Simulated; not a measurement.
HgF: single-point calculation

System: HgF (I4/mmm, 4 atoms in the cell).
Method: DFT PBEsol, scalar-relativistic, plane waves, PAW, no spin polarisation.

The structure derives from an entry of the Crystallography Open Database. It belongs to a series of runs on one base structure; here: bands on a fine mesh, Fermi surface.

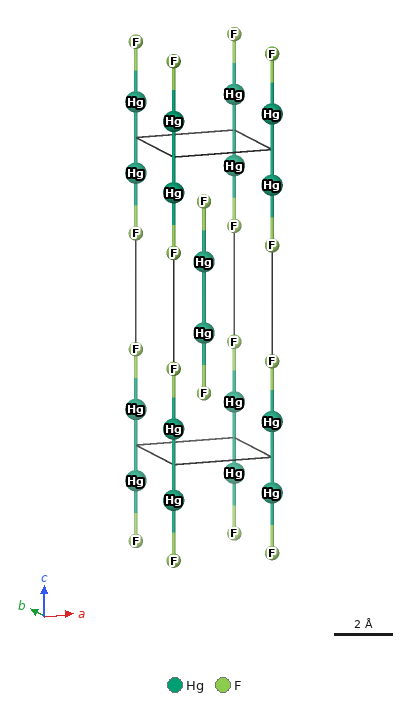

Fig. 1: The structure (ball-and-stick view of the cell 2 times as large as that of the calculation, set on its symmetry axes, seen slightly off an axis). An atom can appear more than once, as a periodic image.

Input
```yaml
crystal:
  lattice:
    - [-1.8304454619, 1.8304454619, 5.4473461783]
    - [1.8304454619, -1.8304454619, 5.4473461783]
    - [1.8304454619, 1.8304454619, -5.4473461783]
  atoms:
    - { symbol: Hg, position: [0.1158603033, 0.1158603033, 0.0] }
    - { symbol: Hg, position: [0.8841396967, 0.8841396967, 0.0] }
    - { symbol: F, position: [0.3116943293, 0.3116943293, 0.0] }
    - { symbol: F, position: [0.6883056707, 0.6883056707, 0.0] }
basis:
  ecutwfc: 420
  ecutrho_ratio: 4
kpoints:
  mp_grid: { grid: [14, 14, 14] }
hamiltonian:
  xc: pbesol
scf:
  occupations: { method: gaussian, width: 0.05 }
output:
  forces: true
  stress: true
  eigenvalues: true
  eigenstates:
    nscf_kmesh: { grid: [18, 18, 18] }
    de_dk: true
    e_range: [-2.5, 4.132579686468]
  write_density: true
  write_potential: true
  elf: true
  volumetric_format: npy
```

Command:
```bash
dft run input.yaml --threads 4 --pin off --max-ram 9216MiB --backend cpu --events-out ev --progress --plain --runs-dir out
```

Output
```
Engine: dft, aarch64-unknown-linux-gnu
Pseudopotentials: kind: paw
Pseudopotential: Hg, paw, valence charge 20, recommended cutoff 420 eV (normal), Hg.paw
Pseudopotential: F, paw, valence charge 7, recommended cutoff 420 eV (normal), F.paw
Functional definition: PBEsol
  exchange = pbesol_x
  correlation = pbesol_c
Crystal: 4 atoms, lattice volume = 73.006 Å³
Basis set: ecut = 420 eV, 1407 PW (Γ), exchange–correlation on 90×90×90 points (8 copies of the dense FFT grid, shifted against one another)
Bands: 33, of which v1, the nominal top of the filled ones, is band 27 counted from 1 (26 counted from 0)
Symmetry: 16 space group operations
Space group: I4/mmm (ITA 139), of the structure as read, at distance tolerance 4.2e-5 Å
k-points: 244 of 2744
Non-local potential: Hg, projectors of the file, l = 0: 3, l = 1: 2, l = 2: 2, l = 3: 1
Non-local potential: F, projectors of the file, l = 0: 2, l = 1: 2, l = 2: 1
PAW form: soft (Blöchl's): semilocal exchange-correlation on the pseudo side does not see the compensation charge
PAW frozen core: Hg, regenerated for the run's functional, and the local potential with it (the file was generated under x = pbe(κ = 0.804, μ = 0.2195149727645171), c = pbe(β = 0.06672455060314922))
PAW frozen core: F, regenerated for the run's functional, and the local potential with it (the file was generated under x = pbe(κ = 0.804, μ = 0.2195149727645171), c = pbe(β = 0.06672455060314922))
PAW one-centre angular grid: Hg, 590 points (default); XC on 64 Gauss nodes
PAW one-centre angular grid: F, 110 points (default); XC on 64 Gauss nodes
Initial density: superposition of atomic densities (neutral atoms: chi_scale 0, normalization atom), corrected by the library's trained network
Initial wavefunctions: pseudopotential atomic-orbital guess
Functional: x = pbesol(κ = 0.804, μ = 0.12345679012345678), c = pbesol(β = 0.046)
SCF iter   1: F=—  HF=-28936.073147 eV  |F-HF|=—  |Δ(HF+E_count)|=         —  Δρ=1.54e-2  dr2=1.22e-1  ethr=1.77e-3  ⟨swp⟩=6.0  Hψ=31365  notcnv=0  defer=17
preconditioner: auto → Resta (q_TF=auto, 2.595 Å⁻¹)  ε∞=5.1  [insulator: Δε(μ)=1.709 eV  Ē_g=13.274 eV  σ=0.050 eV  W_gap=1.00  n_scr=24 (ndim 8)  ℏωp=26.8 eV  f_vac=0.109  D(μ)=0.00/eV (n_scr^D=0)  ε∞_Penn≈5.1]
SCF iter   2: F=—  HF=-28936.044553 eV  |F-HF|=—  |Δ(HF+E_count)|=   2.86e-2  Δρ=3.84e-3  dr2=5.68e-3  ethr=2.25e-4  ⟨swp⟩=2.0  Hψ=15759  notcnv=0  defer=333
SCF iter   3: F=—  HF=-28936.043469 eV  |F-HF|=—  |Δ(HF+E_count)|=   1.08e-3  Δρ=1.30e-3  dr2=1.16e-3  ethr=1.05e-5  ⟨swp⟩=2.0  Hψ=12633  notcnv=0  defer=333
SCF iter   4: F=—  HF=-28936.043368 eV  |F-HF|=—  |Δ(HF+E_count)|=   1.01e-4  Δρ=3.57e-4  dr2=1.16e-4  ethr=2.15e-6  ⟨swp⟩=2.0  Hψ=11857  notcnv=0  defer=333
SCF iter   5: F=—  HF=-28936.043385 eV  |F-HF|=—  |Δ(HF+E_count)|=   1.66e-5  Δρ=7.65e-5  dr2=5.23e-6  ethr=2.15e-7  ⟨swp⟩=2.1  Hψ=10754  notcnv=0  defer=333
SCF iter   6: F=—  HF=-28936.043303 eV  |F-HF|=—  |Δ(HF+E_count)|=   8.16e-5  Δρ=1.47e-5  dr2=2.42e-7  ethr=9.68e-9  ⟨swp⟩=2.0  Hψ=11853  notcnv=0  defer=333
SCF iter   7: F=—  HF=-28936.043304 eV  |F-HF|=—  |Δ(HF+E_count)|=   3.63e-7  Δρ=4.34e-6  dr2=2.51e-8  ethr=4.48e-10  ⟨swp⟩=2.0  Hψ=11780  notcnv=0  defer=333
SCF iter   8: F=—  HF=-28936.043304 eV  |F-HF|=—  |Δ(HF+E_count)|=   4.19e-8  Δρ=1.28e-6  dr2=1.65e-9  ethr=4.65e-11  ⟨swp⟩=2.0  Hψ=11790  notcnv=0  defer=333
SCF iter   9: F=—  HF=-28936.043304 eV  |F-HF|=—  |Δ(HF+E_count)|=   3.27e-9  Δρ=2.64e-7  dr2=4.23e-11  ethr=3.05e-12  ⟨swp⟩=2.0  Hψ=11835  notcnv=0  defer=333
SCF iter  10: F=-28936.043304 eV  HF=-28936.043304 eV  |F-HF|=1.09e-11  |Δ(HF+E_count)|=  6.55e-11  Δρ=3.39e-8  dr2=8.49e-13  ethr=1.00e-12  ⟨swp⟩=10.2  Hψ=37554  notcnv=0
SCF 1 converged in 10 iterations: F = -28936.043304 eV  dr2 = 8.49e-13
  greatest PAW one-centre occupation: 1.000 electrons in one spin orbital (limit 2), on the Hg atom at site 1 (counted from 0), in its partial waves of l = 0
```

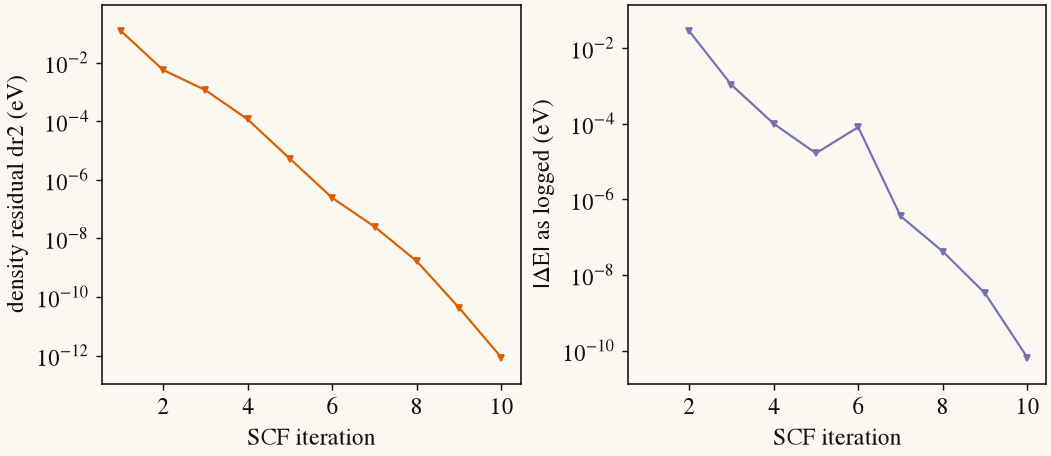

Fig. 2: Convergence of the self-consistent field: density residual dr2 and size of the energy change against the SCF iteration. The residual falls at every step.

```
NSCF: frozen V_eff on 480 k-points
SCF converged after 10 iterations
Free energy (F): -28936.043304 eV
Harris-Foulkes:  -28936.043304 eV  (|F-HF|=1.09e-11)
Internal energy: -28936.043304 eV  (E = F + TS)
E sigma→0 (E₀):  -28936.043304 eV
Fermi energy:    8.661945 eV
--- Per-component energies (eV) ---
  E_band       = -970.919680
  E_kinetic    = 1616.784666
  E_local      = -6913.550336  (includes V_loc(G=0)·N_el)
  E_nonlocal   = 303.098825
  E_hartree    = 2882.244379
  E_xc         = -592.447687
  E_vxc        = -722.576908  (∫ρ·V_xc dr)
  E_paw        = -19988.841129  (= ΣΔE_a)
  E_vpaw       = -1019.170499  (= ΣTr[D̂ρ^β])
  E_aug_tail   = 0.005808  (compensation charges beyond the density's cutoff)
  E_ewald      = -6244.080017
  E_core_change = 0.742188  (= ΣΔE_core)
  E_smearing   = -0.000000  (= −TS)
  E_closure    = 0.000000  (closes the sum)
  Σ components = -28936.043304   (vs F -28936.043304, Δ=0.00e0)
--- Forces (eV/Å), atoms counted from 1 ---
  atom   1  Hg     0.00000000    -0.00000000     0.01869604
  atom   2  Hg     0.00000000    -0.00000000    -0.01869604
  atom   3  F      0.00000000    -0.00000000     0.00716764
  atom   4  F      0.00000000    -0.00000000    -0.00716764
  max |Σ_I F_I| component: 1.56e-17 eV/Å
--- Stress (GPa, compression-positive) ---
        0.259532       0.000000       0.000000
        0.000000       0.259532       0.000000
        0.000000      -0.000000       0.314199
  P = ⅓ Tr σ = 0.2778 GPa (2.778 kbar)
--- Band table (eV; the first three rows and the last of 244) ---
  k-point 0: bands = ["-104.7539", "-104.7439", "-53.3666", "-53.1769", "-53.1204", "-53.1204", "-53.1037", "-53.1037", "-13.5911", "-13.1680", "1.1316", "2.9023", "2.9023", "3.0713", "3.1758", "3.1758", "3.2518", "3.4604", "3.6232", "3.8621", "4.2841", "4.3256", "5.5101", "5.7348", "5.7348", "5.7686", "5.7686", "11.7835", "14.0543", "17.5330", "17.5330", "20.0450", "20.8007"]
  k-point 1: bands = ["-104.7538", "-104.7439", "-53.3666", "-53.1769", "-53.1206", "-53.1206", "-53.1039", "-53.1038", "-13.5776", "-13.1747", "1.1439", "2.8618", "2.8833", "3.0709", "3.1063", "3.1423", "3.3553", "3.4538", "3.5548", "3.8697", "4.2871", "4.3592", "5.2553", "5.7383", "5.7681", "5.8521", "6.1522", "11.8345", "14.1684", "16.9768", "16.9994", "19.3597", "20.5569"]
  k-point 2: bands = ["-104.7538", "-104.7439", "-53.3664", "-53.1770", "-53.1210", "-53.1209", "-53.1042", "-53.1041", "-13.5399", "-13.1941", "1.1760", "2.7344", "2.8466", "2.9388", "3.1291", "3.1923", "3.3803", "3.3844", "3.4864", "3.9013", "4.2969", "4.4306", "5.1989", "5.7434", "5.7624", "6.0766", "6.6497", "11.9815", "14.4553", "15.9415", "16.0999", "18.4344", "19.3997"]
  k-point 243: bands = ["-104.7538", "-104.7439", "-53.3654", "-53.1782", "-53.1208", "-53.1208", "-53.1034", "-53.1034", "-13.5795", "-13.1744", "1.3419", "2.4014", "2.4098", "2.4098", "2.9741", "3.3553", "3.5794", "3.6783", "3.8048", "4.1200", "4.1200", "5.2363", "5.2363", "5.7113", "5.7462", "5.7462", "6.8392", "9.4769", "16.3141", "17.8541", "17.8541", "19.7684", "19.8064"]
--- Fermi surface from the table of eigenstates not read: on its mesh, or on one of the eight of every second point, the electrons fill whole bands (an insulator's do; a metal wants a denser output.eigenstates.nscf_kmesh) ---
```

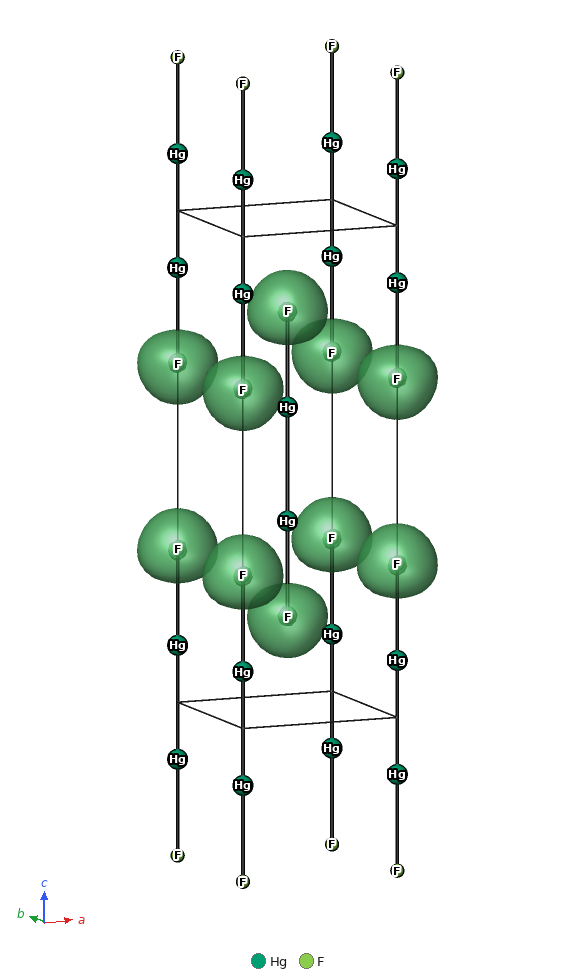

Fig. 3: Isosurface of the electron localisation function at 0.6 (green), seen slightly off an axis. Only the valence region is drawn (cores and ρ < 0.01 e/Å³ removed). Sticks mark near contacts. The outline is the cell set on symmetry axes. Along the contacts the grid gives the following. Hg–F (2.13 Å): the ELF peaks at about 0.80 in the valence shell of F, 0.6 Å from its nucleus, and drops to about 0.15 between the two atoms. Hg–Hg (2.52 Å): the ELF is about 0.35 at the midpoint. The fields are those of the smooth PAW valence density.

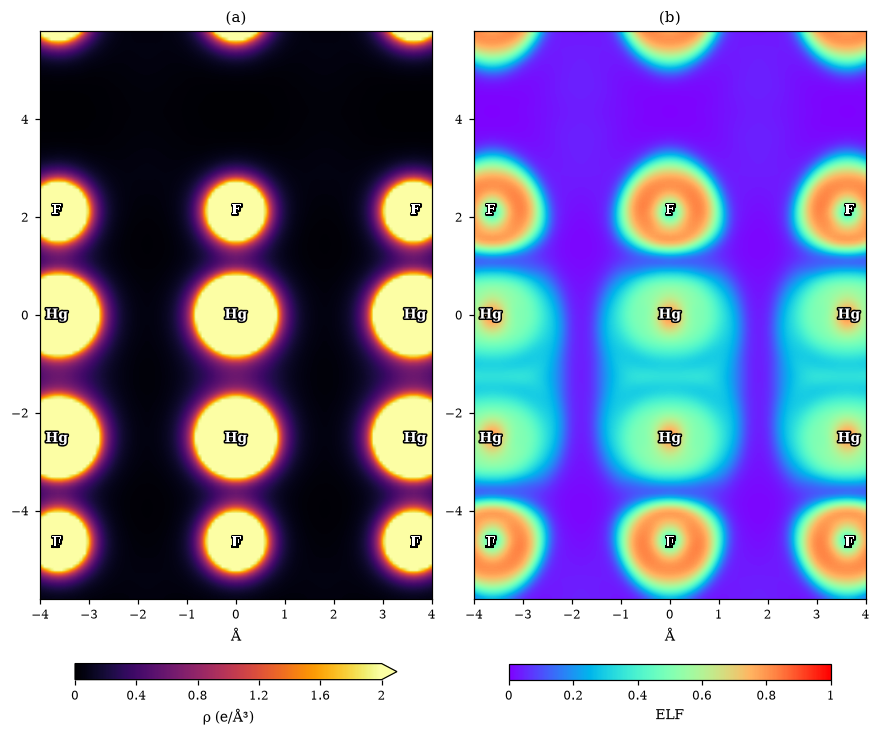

Fig. 4: (a) valence pseudo-density; (b) electron localisation function on the (100) plane of the conventional cell. Hg–F (2.13 Å): ρ at the midpoint is about 0.63 e/Å³; the ELF peaks at about 0.80 in the valence shell of F, 0.6 Å from its nucleus, and drops to about 0.15 between the two atoms. Hg–Hg (2.52 Å): ρ at the midpoint is about 0.61 e/Å³; the ELF is about 0.35 at the midpoint. Away from the nuclei the density in this plane falls to 0.008 e/Å³ at its lowest. The strong features right at Hg lie inside the PAW spheres (semicore, d or f shells) and say nothing about bonding.

Key numbers

```csv
quantity,value
outcome,converged
space group (tolerance 0.01 Å),I4/mmm (139)
electrons treated,54
free energy,−28936.0433 eV
Fermi energy,8.662 eV
gap on the k-point mesh,1.63 eV
pressure,0.28 GPa
largest force (length of the vector),0.019 eV/Å
hardware,"4 threads of Arm Neoverse V2, 24 GiB of memory available, shared host"
wall time,19 s (CPU time 74 s)
peak memory,1 GiB
```

Remarks

Spin–orbit coupling is left out, which matters for Hg.
